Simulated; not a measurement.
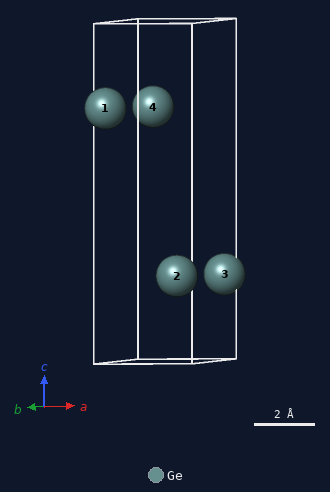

**Figure 1.** The structure as given in the input (spheres-only view of the cell of the calculation, seen at an oblique angle; atoms are numbered from 1 in the order of the input).

Geometry relaxation, with input and output: Ge (part 1 of 3)

The run: geometry relaxation of Ge (4 atoms in the cell). Method and program: DFT PBE, scalar-relativistic, plane waves, PAW, no spin polarisation.

The structure was made by swapping elements on the sites of another compound; it need not be a known phase. It belongs to a series of runs on one base structure; here: C -> Ge on all its sites, cell and atoms relaxed. Figures and captions count atoms from 1; the log counts them from 0 in places.

Input
```yaml
crystal:
  lattice:
    - [1.6470365391, -2.8526465832, 0.0]
    - [1.6470365391, 2.8526465832, 0.0]
    - [0.0, 0.0, 11.3883452812]
  atoms:
    - { symbol: Ge, position: [0.0833317317, 0.9166682683, 0.7500578663] }
    - { symbol: Ge, position: [0.5833317317, 0.4166682683, 0.2499421337] }
    - { symbol: Ge, position: [0.9166682683, 0.0833317317, 0.2499421337] }
    - { symbol: Ge, position: [0.4166682683, 0.5833317317, 0.7500578663] }
basis:
  ecutwfc: 420
kpoints:
  mp_grid: { grid: [6, 6, 2] }
hamiltonian:
  xc: pbe
scf:
  occupations: { method: gaussian, width: 0.1 }
output:
  forces: true
  stress: true
  eigenvalues: true
relax:
  adjacent_minimum: "off"
  f_tol: 0.05
  max_steps: 60
  cell: { stress_tol: 0.5 }
```

Launched with:
```bash
dft run input.yaml --threads 1 --pin off --max-ram 2560MiB --backend cpu --events-out ev --progress --plain --runs-dir out
```

Output
```
Engine: dft, x86_64-unknown-linux-gnu
Pseudopotentials: kind: paw
Pseudopotential: Ge, paw, valence charge 14, recommended cutoff 420 eV (normal), Ge.paw
Functional definition: PBE
  parameter kappa = 0.804
  parameter beta = 0.06672455060314922
  exchange = pbe_x(kappa = kappa, mu = beta*pi^2/3)
  correlation = pbe_c(beta = beta)
Crystal: 4 atoms, lattice volume = 107.014 Å³
Basis set: ecut = 420 eV, 2127 PW (Γ), exchange–correlation on 48×48×160 points (8 copies of the dense FFT grid, shifted against one another)
Bands: 34, of which v1, the nominal top of the filled ones, is band 28 counted from 1 (27 counted from 0)
Symmetry: 8 space group operations
Space group: Cmme (ITA 67), of the structure as read, at distance tolerance 4.7e-5 Å
k-points: 26 of 72
Non-local potential: Ge, projectors of the file, l = 0: 2, l = 1: 2, l = 2: 3, l = 3: 1
PAW form: soft (Blöchl's): semilocal exchange-correlation on the pseudo side does not see the compensation charge
PAW one-centre angular grid: Ge, 590 points (default); XC on 64 Gauss nodes
Initial density: superposition of atomic densities (neutral atoms: chi_scale 0, normalization atom), corrected by the library's trained network
Initial wavefunctions: pseudopotential atomic-orbital guess
Functional: x = pbe(κ = 0.804, μ = 0.2195149727645171), c = pbe(β = 0.06672455060314922)
SCF iter   1: F=—  HF=-17164.842119 eV  |F-HF|=—  |Δ(HF+E_count)|=         —  Δρ=4.33e-3  dr2=3.95e-2  ethr=1.77e-3  ⟨swp⟩=6.1  Hψ=3447  notcnv=0
preconditioner: auto → LDOS  [metal: Δε(μ)=0.000 eV  Ē_g=24.515 eV  σ=0.100 eV  W_gap=0.00  n_scr=26 (ndim 8)  ℏωp=26.9 eV  f_vac=0.378  D(μ)=2.06/eV (n_scr^D=6)  β→1.0]
SCF iter   2: F=—  HF=-17164.829474 eV  |F-HF|=—  |Δ(HF+E_count)|=   1.26e-2  Δρ=2.01e-3  dr2=3.27e-3  ethr=7.05e-5  ⟨swp⟩=3.0  Hψ=2030  notcnv=0  defer=41
SCF iter   3: F=—  HF=-17164.829886 eV  |F-HF|=—  |Δ(HF+E_count)|=   4.12e-4  Δρ=9.20e-4  dr2=1.09e-3  ethr=5.84e-6  ⟨swp⟩=2.0  Hψ=1630  notcnv=0  defer=41
SCF iter   4: F=—  HF=-17164.829210 eV  |F-HF|=—  |Δ(HF+E_count)|=   6.76e-4  Δρ=2.37e-4  dr2=1.97e-4  ethr=1.95e-6  ⟨swp⟩=2.0  Hψ=1574  notcnv=0  defer=41
SCF iter   5: F=—  HF=-17164.829171 eV  |F-HF|=—  |Δ(HF+E_count)|=   3.92e-5  Δρ=5.81e-5  dr2=8.64e-6  ethr=3.51e-7  ⟨swp⟩=2.0  Hψ=1054  notcnv=0  defer=41
SCF iter   6: F=—  HF=-17164.829209 eV  |F-HF|=—  |Δ(HF+E_count)|=   3.79e-5  Δρ=1.18e-5  dr2=2.17e-7  ethr=1.54e-8  ⟨swp⟩=3.0  Hψ=1642  notcnv=0  defer=41
iter 7 did not close the SCF: its close was put off until two iterations running show no level that it waits for move by more than its bar (scf_convergence_deferred on its scf_iter line)
SCF iter   7: F=-17164.829209 eV  HF=-17164.829209 eV  |F-HF|=4.15e-10  |Δ(HF+E_count)|=   3.89e-8  Δρ=2.20e-6  dr2=5.87e-9  ethr=1.79e-10  ⟨swp⟩=10.2  Hψ=4108  notcnv=0
iter 8 did not close the SCF: its close was put off until two iterations running show no level that it waits for move by more than its bar (scf_convergence_deferred on its scf_iter line)
SCF iter   8: F=-17164.829209 eV  HF=-17164.829209 eV  |F-HF|=5.82e-11  |Δ(HF+E_count)|=   2.32e-9  Δρ=3.72e-7  dr2=1.50e-10  ethr=1.05e-11  ⟨swp⟩=2.0  Hψ=2715  notcnv=0
SCF iter   9: F=-17164.829209 eV  HF=-17164.829209 eV  |F-HF|=1.09e-11  |Δ(HF+E_count)|=  1.13e-10  Δρ=7.13e-8  dr2=6.84e-12  ethr=1.00e-12  ⟨swp⟩=1.3  Hψ=2042  notcnv=0
SCF 1 converged in 9 iterations: F = -17164.829209 eV  dr2 = 6.84e-12
  greatest PAW one-centre occupation: 0.999 electrons in one spin orbital (limit 2), on the Ge atom at site 2 (counted from 0), in its partial waves of l = 2
relax step   1: F+E_penalty+E_count = -17164.82920868 eV  Δ(F+E_penalty+E_count) = +0.000e0 eV  max|allowed force component| = 1.211e-3 eV/Å  Δτ_max = 0.0000 Å  P = +73.558 GPa  Ω = 107.014 Å³  (9 SCF iters, dr2 threshold 1.00e-7 eV, accepted)
Crystal: 4 atoms, lattice volume = 117.692 Å³
Basis set: ecut = 420 eV, 2295 PW (Γ), exchange–correlation on 48×48×160 points (8 copies of the dense FFT grid, shifted against one another)
Initial density: handed on by an earlier stage of this run
Initial wavefunctions: those handed on with the density
iter 1 solved again at ethr=2.42e-4 eV; its pass at ethr=3.10e-3 eV (dr2=1.36e-1 eV) is discarded
SCF iter   1: F=—  HF=-17170.683614 eV  |F-HF|=—  |Δ(HF+E_count)|=         —  Δρ=8.02e-3  dr2=1.37e-1  ethr=2.42e-4  ⟨swp⟩=1.0  Hψ=4721  notcnv=0
preconditioner: auto → LDOS  [metal: Δε(μ)=0.001 eV  Ē_g=23.664 eV  σ=0.100 eV  W_gap=0.01  n_scr=38 (ndim 8)  ℏωp=25.6 eV  f_vac=0.395  D(μ)=1.92/eV (n_scr^D=6)  β→1.0]
SCF iter   2: F=—  HF=-17170.632334 eV  |F-HF|=—  |Δ(HF+E_count)|=   5.13e-2  Δρ=2.70e-3  dr2=6.50e-3  ethr=2.42e-4  ⟨swp⟩=2.3  Hψ=1299  notcnv=0  defer=2
SCF iter   3: F=—  HF=-17170.636221 eV  |F-HF|=—  |Δ(HF+E_count)|=   3.89e-3  Δρ=1.61e-3  dr2=2.88e-3  ethr=1.16e-5  ⟨swp⟩=2.0  Hψ=1866  notcnv=0  defer=27
SCF iter   4: F=—  HF=-17170.634007 eV  |F-HF|=—  |Δ(HF+E_count)|=   2.21e-3  Δρ=3.50e-4  dr2=3.56e-4  ethr=5.15e-6  ⟨swp⟩=2.0  Hψ=1580  notcnv=0  defer=27
SCF iter   5: F=—  HF=-17170.633977 eV  |F-HF|=—  |Δ(HF+E_count)|=   3.00e-5  Δρ=1.10e-4  dr2=3.22e-5  ethr=6.35e-7  ⟨swp⟩=2.0  Hψ=1054  notcnv=0  defer=27
SCF iter   6: F=—  HF=-17170.633978 eV  |F-HF|=—  |Δ(HF+E_count)|=   1.17e-6  Δρ=2.25e-5  dr2=1.14e-6  ethr=5.74e-8  ⟨swp⟩=2.0  Hψ=1059  notcnv=0  defer=27
SCF iter   7: F=-17170.633978 eV  HF=-17170.633978 eV  |F-HF|=1.58e-8  |Δ(HF+E_count)|=   8.98e-8  Δρ=3.72e-6  dr2=1.85e-8  ethr=7.14e-10  ⟨swp⟩=9.4  Hψ=4227  notcnv=0
the search or the solves at the SCF's close seem to have found levels that the self-consistency loop had missed (the run counts 1). By its estimate they hold under 1e-12 electrons; where the run keeps them, the occupations were computed again with them
SCF 2 converged in 7 iterations: F = -17170.633978 eV  dr2 = 1.85e-8
  greatest PAW one-centre occupation: 0.999 electrons in one spin orbital (limit 2), on the Ge atom at site 3 (counted from 0), in its partial waves of l = 2
relax step   2: F+E_penalty+E_count = -17170.63397821 eV  Δ(F+E_penalty+E_count) = -5.805e0 eV  max|allowed force component| = 2.241e-3 eV/Å  Δτ_max = 0.0000 Å  P = +44.554 GPa  Ω = 117.692 Å³  energy of the carried Pulay correction = -3.287e-3 eV  (7 SCF iters, dr2 threshold 4.00e-7 eV, accepted)
[... from here on the SCF iterations and repeated set-up lines of each step are left out, up to the last step ...]
SCF 3 converged in 7 iterations: F = -17174.207822 eV  dr2 = 1.56e-8
relax step   3: F+E_penalty+E_count = -17174.20782212 eV  Δ(F+E_penalty+E_count) = -3.574e0 eV  max|allowed force component| = 4.636e-4 eV/Å  Δτ_max = 0.0000 Å  P = +24.982 GPa  Ω = 128.856 Å³  energy of the carried Pulay correction = -6.424e-3 eV  (7 SCF iters, dr2 threshold 4.00e-7 eV, accepted)
SCF 4 converged in 7 iterations: F = -17176.167923 eV  dr2 = 1.29e-8
relax step   4: F+E_penalty+E_count = -17176.16792318 eV  Δ(F+E_penalty+E_count) = -1.960e0 eV  max|allowed force component| = 2.863e-5 eV/Å  Δτ_max = 0.0000 Å  P = +11.584 GPa  Ω = 140.387 Å³  energy of the carried Pulay correction = -9.392e-3 eV  (7 SCF iters, dr2 threshold 4.00e-7 eV, accepted)
SCF 5 converged in 8 iterations: F = -17176.954323 eV  dr2 = 4.72e-11
relax step   5: F+E_penalty+E_count = -17176.95432312 eV  Δ(F+E_penalty+E_count) = -7.864e-1 eV  max|allowed force component| = 2.495e-2 eV/Å  Δτ_max = 0.0003 Å  P = +3.607 GPa  Ω = 148.385 Å³  energy of the carried Pulay correction = -1.143e-2 eV  (8 SCF iters, dr2 threshold 4.00e-7 eV, accepted)
SCF 6 converged in 5 iterations: F = -17177.090039 eV  dr2 = 1.45e-7
relax step   6: F+E_penalty+E_count = -17177.09003867 eV  Δ(F+E_penalty+E_count) = -1.357e-1 eV  max|allowed force component| = 1.726e-2 eV/Å  Δτ_max = 0.0006 Å  P = -0.418 GPa  Ω = 146.881 Å³  energy of the carried Pulay correction = -1.135e-2 eV  (5 SCF iters, dr2 threshold 4.00e-7 eV, accepted)
SCF 7 converged in 6 iterations: F = -17177.118752 eV  dr2 = 8.86e-9
relax step   7: F+E_penalty+E_count = -17177.11875173 eV  Δ(F+E_penalty+E_count) = -2.871e-2 eV  max|allowed force component| = 2.547e-3 eV/Å  Δτ_max = 0.0012 Å  P = -0.750 GPa  Ω = 140.566 Å³  energy of the carried Pulay correction = -1.007e-2 eV  (6 SCF iters, dr2 threshold 4.00e-7 eV, accepted)
SCF 8 converged in 5 iterations: F = -17177.147861 eV  dr2 = 1.45e-7
relax step   8: F+E_penalty+E_count = -17177.14786060 eV  Δ(F+E_penalty+E_count) = -2.911e-2 eV  max|allowed force component| = 5.818e-3 eV/Å  Δτ_max = 0.0007 Å  P = -0.415 GPa  Ω = 132.658 Å³  energy of the carried Pulay correction = -8.325e-3 eV  (5 SCF iters, dr2 threshold 4.00e-7 eV, accepted)
SCF 9 converged in 7 iterations: F = -17177.167590 eV  dr2 = 2.59e-9
relax step   9: F+E_penalty+E_count = -17177.16758993 eV  Δ(F+E_penalty+E_count) = -1.973e-2 eV  max|allowed force component| = 2.318e-2 eV/Å  Δτ_max = 0.0011 Å  P = -0.101 GPa  Ω = 124.826 Å³  energy of the carried Pulay correction = -6.463e-3 eV  (7 SCF iters, accepted)
SCF 10 converged in 7 iterations: F = -17177.184854 eV  dr2 = 6.45e-10
relax step  10: F+E_penalty+E_count = -17177.18485371 eV  Δ(F+E_penalty+E_count) = -1.726e-2 eV  max|allowed force component| = 1.529e-2 eV/Å  Δτ_max = 0.0017 Å  P = -0.016 GPa  Ω = 117.240 Å³  energy of the carried Pulay correction = -4.531e-3 eV  (7 SCF iters, accepted)
SCF 11 converged in 5 iterations: F = -17177.214891 eV  dr2 = 8.90e-8
relax step  11: F+E_penalty+E_count = -17177.21489051 eV  Δ(F+E_penalty+E_count) = -3.004e-2 eV  max|allowed force component| = 2.266e-2 eV/Å  Δτ_max = 0.0014 Å  P = +0.094 GPa  Ω = 109.717 Å³  energy of the carried Pulay correction = -2.468e-3 eV  (5 SCF iters, dr2 threshold 4.00e-7 eV, accepted)
SCF 12 converged in 7 iterations: F = -17177.233455 eV  dr2 = 2.63e-9
relax step  12: F+E_penalty+E_count = -17177.23345503 eV  Δ(F+E_penalty+E_count) = -1.856e-2 eV  max|allowed force component| = 9.175e-2 eV/Å  Δτ_max = 0.0065 Å  P = +0.345 GPa  Ω = 102.288 Å³  energy of the carried Pulay correction = -2.756e-4 eV  (7 SCF iters, accepted)
SCF 13 converged in 6 iterations: F = -17177.330150 eV  dr2 = 4.55e-8
relax step  13: F+E_penalty+E_count = -17177.33015029 eV  Δ(F+E_penalty+E_count) = -9.670e-2 eV  max|allowed force component| = 2.134e-1 eV/Å  Δτ_max = 0.0197 Å  P = +0.396 GPa  Ω = 95.212 Å³  energy of the carried Pulay correction = +1.962e-3 eV  (6 SCF iters, dr2 threshold 4.00e-7 eV, accepted)
SCF 14 converged in 6 iterations: F = -17177.403306 eV  dr2 = 5.11e-8
relax step  14: F+E_penalty+E_count = -17177.40330649 eV  Δ(F+E_penalty+E_count) = -7.316e-2 eV  max|allowed force component| = 7.755e-2 eV/Å  Δτ_max = 0.0142 Å  P = +1.038 GPa  Ω = 88.476 Å³  energy of the carried Pulay correction = +4.240e-3 eV  (6 SCF iters, dr2 threshold 4.00e-7 eV, accepted)
SCF 15 converged in 6 iterations: F = -17177.321211 eV  dr2 = 5.02e-8
relax step  15: F+E_penalty+E_count = -17177.32121082 eV  Δ(F+E_penalty+E_count) = +8.210e-2 eV  max|allowed force component| = 1.966e-1 eV/Å  Δτ_max = 0.1166 Å  P = -5.424 GPa  Ω = 95.943 Å³  energy of the carried Pulay correction = +1.539e-3 eV  (6 SCF iters, dr2 threshold 4.00e-7 eV, rejected (line search))
SCF 16 converged in 7 iterations: F = -17177.403330 eV  dr2 = 3.16e-9
relax step  16: F+E_penalty+E_count = -17177.40333007 eV  Δ(F+E_penalty+E_count) = -2.358e-5 eV  max|allowed force component| = 2.236e-1 eV/Å  Δτ_max = 0.0152 Å  P = +0.297 GPa  Ω = 90.563 Å³  energy of the carried Pulay correction = +3.510e-3 eV  (7 SCF iters, accepted)
SCF 17 converged in 6 iterations: F = -17177.407302 eV  dr2 = 2.12e-8
relax step  17: F+E_penalty+E_count = -17177.40730232 eV  Δ(F+E_penalty+E_count) = -3.972e-3 eV  max|allowed force component| = 2.297e-1 eV/Å  Δτ_max = 0.0331 Å  P = +0.096 GPa  Ω = 90.653 Å³  energy of the carried Pulay correction = +3.469e-3 eV  (6 SCF iters, dr2 threshold 4.00e-7 eV, accepted)
SCF 18 converged in 5 iterations: F = -17177.412686 eV  dr2 = 6.02e-8
relax step  18: F+E_penalty+E_count = -17177.41268588 eV  Δ(F+E_penalty+E_count) = -5.384e-3 eV  max|allowed force component| = 1.673e-2 eV/Å  Δτ_max = 0.0074 Å  P = +0.065 GPa  Ω = 90.195 Å³  energy of the carried Pulay correction = +3.623e-3 eV  (5 SCF iters, dr2 threshold 4.00e-7 eV, accepted)
SCF 19 converged in 5 iterations: F = -17177.412740 eV  dr2 = 1.51e-9
relax step  19: F+E_penalty+E_count = -17177.41273988 eV  Δ(F+E_penalty+E_count) = -5.400e-5 eV  max|allowed force component| = 2.231e-3 eV/Å  Δτ_max = 0.0028 Å  P = +0.023 GPa  Ω = 90.323 Å³  energy of the carried Pulay correction = +3.578e-3 eV  (5 SCF iters, accepted)
SCF 20 converged in 6 iterations: F = -17177.412750 eV  dr2 = 1.35e-10
relax step  20: F+E_penalty+E_count = -17177.41275016 eV  Δ(F+E_penalty+E_count) = -1.028e-5 eV  max|allowed force component| = 2.456e-3 eV/Å  Δτ_max = 0.0032 Å  P = -0.010 GPa  Ω = 90.339 Å³  energy of the carried Pulay correction = +3.571e-3 eV  (6 SCF iters, accepted)
SCF 21 converged in 7 iterations: F = -17177.386262 eV  dr2 = 1.77e-9
relax step  21: F+E_penalty+E_count = -17177.38626198 eV  Δ(F+E_penalty+E_count) = +2.649e-2 eV  max|allowed force component| = 1.073e-1 eV/Å  Δτ_max = 0.1986 Å  P = -1.623 GPa  Ω = 91.183 Å³  energy of the carried Pulay correction = +3.234e-3 eV  (7 SCF iters, rejected (line search))
SCF 22 converged in 8 iterations: F = -17177.412766 eV  dr2 = 8.83e-10
relax step  22: F+E_penalty+E_count = -17177.41276601 eV  Δ(F+E_penalty+E_count) = -1.586e-5 eV  max|allowed force component| = 6.015e-3 eV/Å  Δτ_max = 0.0065 Å  P = -0.065 GPa  Ω = 90.390 Å³  energy of the carried Pulay correction = +3.552e-3 eV  (8 SCF iters, accepted)
SCF 23 converged in 7 iterations: F = -17177.408344 eV  dr2 = 9.10e-10
relax step  23: F+E_penalty+E_count = -17177.40834423 eV  Δ(F+E_penalty+E_count) = +4.422e-3 eV  max|allowed force component| = 7.571e-2 eV/Å  Δτ_max = 0.0956 Å  P = -0.822 GPa  Ω = 91.010 Å³  energy of the carried Pulay correction = +3.321e-3 eV  (7 SCF iters, rejected (line search))
SCF 24 converged in 7 iterations: F = -17177.412785 eV  dr2 = 1.94e-9
relax step  24: F+E_penalty+E_count = -17177.41278545 eV  Δ(F+E_penalty+E_count) = -1.944e-5 eV  max|allowed force component| = 1.050e-2 eV/Å  Δτ_max = 0.0053 Å  P = -0.101 GPa  Ω = 90.430 Å³  energy of the carried Pulay correction = +3.538e-3 eV  (7 SCF iters, accepted)
SCF 25 converged in 6 iterations: F = -17177.412808 eV  dr2 = 1.90e-10
relax step  25: F+E_penalty+E_count = -17177.41280764 eV  Δ(F+E_penalty+E_count) = -2.218e-5 eV  max|allowed force component| = 1.495e-2 eV/Å  Δτ_max = 0.0053 Å  P = -0.135 GPa  Ω = 90.471 Å³  energy of the carried Pulay correction = +3.523e-3 eV  (6 SCF iters, accepted)
SCF 26 converged in 7 iterations: F = -17177.411456 eV  dr2 = 9.99e-10
relax step  26: F+E_penalty+E_count = -17177.41145583 eV  Δ(F+E_penalty+E_count) = +1.352e-3 eV  max|allowed force component| = 4.676e-2 eV/Å  Δτ_max = 0.0732 Å  P = -0.576 GPa  Ω = 91.043 Å³  energy of the carried Pulay correction = +3.316e-3 eV  (7 SCF iters, rejected (line search))
SCF 27 converged in 7 iterations: F = -17177.412953 eV  dr2 = 2.02e-10
relax step  27: F+E_penalty+E_count = -17177.41295263 eV  Δ(F+E_penalty+E_count) = -1.450e-4 eV  max|allowed force component| = 2.079e-2 eV/Å  Δτ_max = 0.0119 Å  P = -0.132 GPa  Ω = 90.474 Å³  energy of the carried Pulay correction = +3.522e-3 eV  (7 SCF iters, accepted)
SCF 28 converged in 6 iterations: F = -17177.413253 eV  dr2 = 3.75e-9
relax step  28: F+E_penalty+E_count = -17177.41325289 eV  Δ(F+E_penalty+E_count) = -3.003e-4 eV  max|allowed force component| = 1.718e-2 eV/Å  Δτ_max = 0.0371 Å  P = -0.215 GPa  Ω = 91.110 Å³  energy of the carried Pulay correction = +3.303e-3 eV  (6 SCF iters, accepted)
SCF 29 converged in 7 iterations: F = -17177.838605 eV  dr2 = 1.98e-9
relax step  29: F+E_penalty+E_count = -17177.83860497 eV  Δ(F+E_penalty+E_count) = -4.254e-1 eV  max|allowed force component| = 1.546e-2 eV/Å  Δτ_max = 0.0000 Å  P = +5.712 GPa  Ω = 91.110 Å³  stress off target by 1.06e1 GPa  SCF on the basis re-selected at this cell (its energy is not comparable with the rows above)  (7 SCF iters)
SCF 30 converged in 5 iterations: F = -17177.916500 eV  dr2 = 5.74e-8
relax step  30: F+E_penalty+E_count = -17177.91650029 eV  Δ(F+E_penalty+E_count) = -7.790e-2 eV  max|allowed force component| = 1.207e-2 eV/Å  Δτ_max = 0.0022 Å  P = +4.298 GPa  Ω = 92.664 Å³  energy of the carried Pulay correction = -2.772e-4 eV  (5 SCF iters, dr2 threshold 4.00e-7 eV, accepted)
SCF 31 converged in 5 iterations: F = -17178.000753 eV  dr2 = 2.36e-7
relax step  31: F+E_penalty+E_count = -17178.00075306 eV  Δ(F+E_penalty+E_count) = -8.425e-2 eV  max|allowed force component| = 3.832e-2 eV/Å  Δτ_max = 0.0043 Å  P = +2.530 GPa  Ω = 94.572 Å³  energy of the carried Pulay correction = -6.117e-4 eV  (5 SCF iters, dr2 threshold 4.00e-7 eV, accepted)
SCF 32 converged in 6 iterations: F = -17178.046282 eV  dr2 = 1.17e-8
relax step  32: F+E_penalty+E_count = -17178.04628184 eV  Δ(F+E_penalty+E_count) = -4.553e-2 eV  max|allowed force component| = 7.233e-2 eV/Å  Δτ_max = 0.0656 Å  P = +0.209 GPa  Ω = 97.124 Å³  energy of the carried Pulay correction = -1.053e-3 eV  (6 SCF iters, dr2 threshold 4.00e-7 eV, accepted)
SCF 33 converged in 6 iterations: F = -17178.089287 eV  dr2 = 6.85e-8
```

Time and hardware: the PBE cell relaxation behind this (4 atoms in its input) took 3.9 min (wall time) on one thread of AMD EPYC 7R43 (Zen 3), with a peak memory of 0.45 GiB. The host was shared, so the time is rough. The program was a development build.
